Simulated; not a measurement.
# How the magnetic order of LaNiO₃ melts

LaNiO₃, cubic, space group Pm3̄m (No. 221), with a = 3.857 Å. Classical Heisenberg spins (512 of them), simulated by Monte Carlo with exchange couplings computed with LDA with a Hubbard term (U − J = 6.0 eV on Ni, a chosen value on which the result depends).

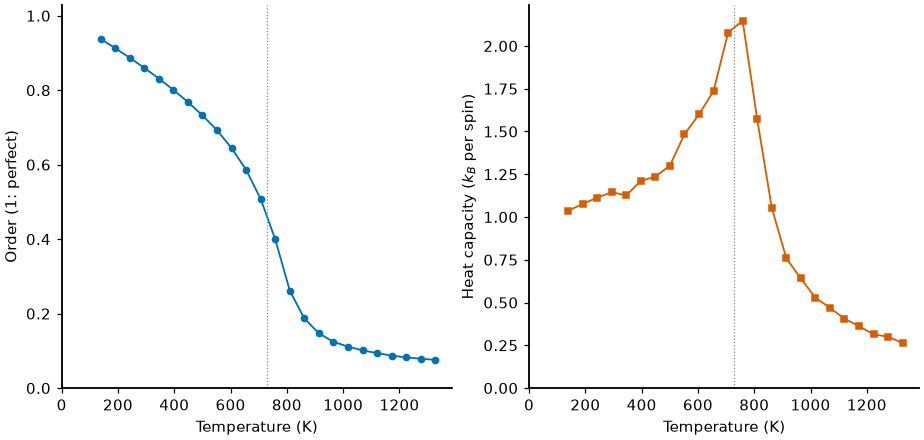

The heat capacity peaks near 728 K, where the ferromagnetic order breaks down; the grid of temperatures makes this uncertain by some 52 K. Mean-field theory with the same couplings puts the transition at 1156 K, about 60 % higher, because it leaves out the fluctuations of neighbouring spins. Couplings and temperature belong to the order that was computed; the real material may order differently. Above the peak a little order remains because the simulated piece of crystal is finite, and the scatter of the points is statistical. Towards low temperature the heat capacity tends to one k_B per spin, not to zero: the spins are classical vectors.

Run time: 14 s on 4 threads of AMD EPYC 9R45 (Zen 5), shared host (SCF, exchange couplings and bands, from a saved state, LDA+U, spin-polarised, LaNiO3, 5 atoms, k-mesh 6×6×6, cutoff 420 eV). The earlier runs whose files it reads are not counted.
